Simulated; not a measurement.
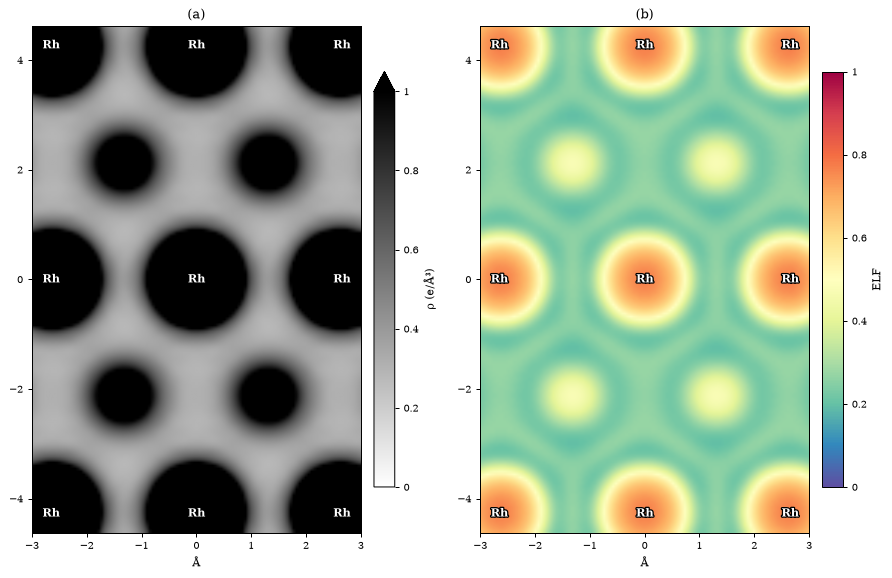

The picture shows: Rh. (a) valence electron density; (b) electron localisation function on the (100) plane of the conventional cell.

Space group P6₃/mmc; a structure from a database of computed crystals, not necessarily the ambient phase; computed pressure about 13 GPa in this cell; computed without spin polarisation; PAW files of the earlier set (soft_1).

Method: DFT PBEsol, scalar-relativistic, plane waves, PAW.

Core electrons are frozen (PAW), and the valence fields are smoothed inside the atomic spheres.

Input file:

```
crystal:
  lattice:
    - [2.6524706034, 0.0, 0.0]
    - [-1.3262353017, 2.2971069254, 0.0]
    - [0.0, 0.0, 4.2707965376]
  atoms:
    - { symbol: Rh, position: [0.6666666667, 0.3333333333, 0.75] }
    - { symbol: Rh, position: [0.3333333333, 0.6666666667, 0.25] }
basis:
  ecutwfc: 420
kpoints:
  mp_grid: { grid: [21, 21, 12] }
hamiltonian:
  xc: pbesol
  pseudopotentials: { kind: paw, paw: { folder: soft_1 } }
scf:
  occupations: { method: gaussian, width: 0.15 }
output:
  forces: true
  stress: true
  eigenvalues: true
  write_density: true
  write_potential: true
  elf: true
  volumetric_format: npy
```

Command:

```sh
dft run input.yaml --threads 1 --pin off --max-ram 2048MiB --backend cpu --events-out ev --progress --plain --runs-dir out
```

Below, planes, directions and counts refer to the conventional cell (a = 2.65 Å, b = 2.65 Å, c = 4.27 Å, α = 90.00°, β = 90.00°, γ = 120.00°).

Question: What do the fields say about this system?

Answer: Atoms in the plane: Rh.
Atoms just off the plane (Rh, 0.8 Å away) can leave unmarked features too.
Rh–Rh (2.65 Å): the density is about 0.4 e/Å³ at the midpoint; the ELF is about 0.25 at the midpoint; no shared electron pair shows on this line.
Between the atoms the lowest density in this plane is 0.28 e/Å³.
The features right at Rh lie inside the PAW spheres, where the map follows smoothed inner orbitals and isn't to be read closely.

The PBEsol single point behind this (2 atoms in its input) took 20 s on one thread of Arm Neoverse N1, with a peak memory of 0.39 GiB. The host was shared, so the time is rough. The program was a development build.
